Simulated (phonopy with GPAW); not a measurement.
# How the atoms of BN vibrate

BN, orthorhombic, space group Fmm2 (No. 42), a = 2.490 Å, b = 6.435 Å and c = 4.305 Å. Drawn is one of the zone-centre modes. The arrows give direction and relative size of each atom's displacement. Modes computed with LDA in GPAW and phonopy from the forces in 1 × 1 × 1 supercells with displaced atoms (10 × 10 × 10 k-points for the unit cell).

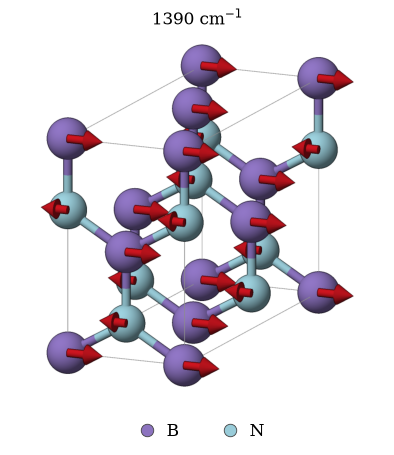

The mode at 1390 cm⁻¹: the B and N atoms move against each other, B 1.3 times as far as N, the inverse of their mass ratio. The electric field that a polar vibration sets up near the zone centre splits off a longitudinal mode at a higher frequency, which isn't drawn here.

BN normally takes another structure (P6₃/mmc).

Cost of the run (GPAW, forces on displaced supercells, LDA, BN, 2 atoms, k-mesh 10×10×10, supercell 1×1×1): 2.1 min of wall time on 2 MPI ranks of Intel Xeon Platinum 8488C (Sapphire Rapids), shared host.
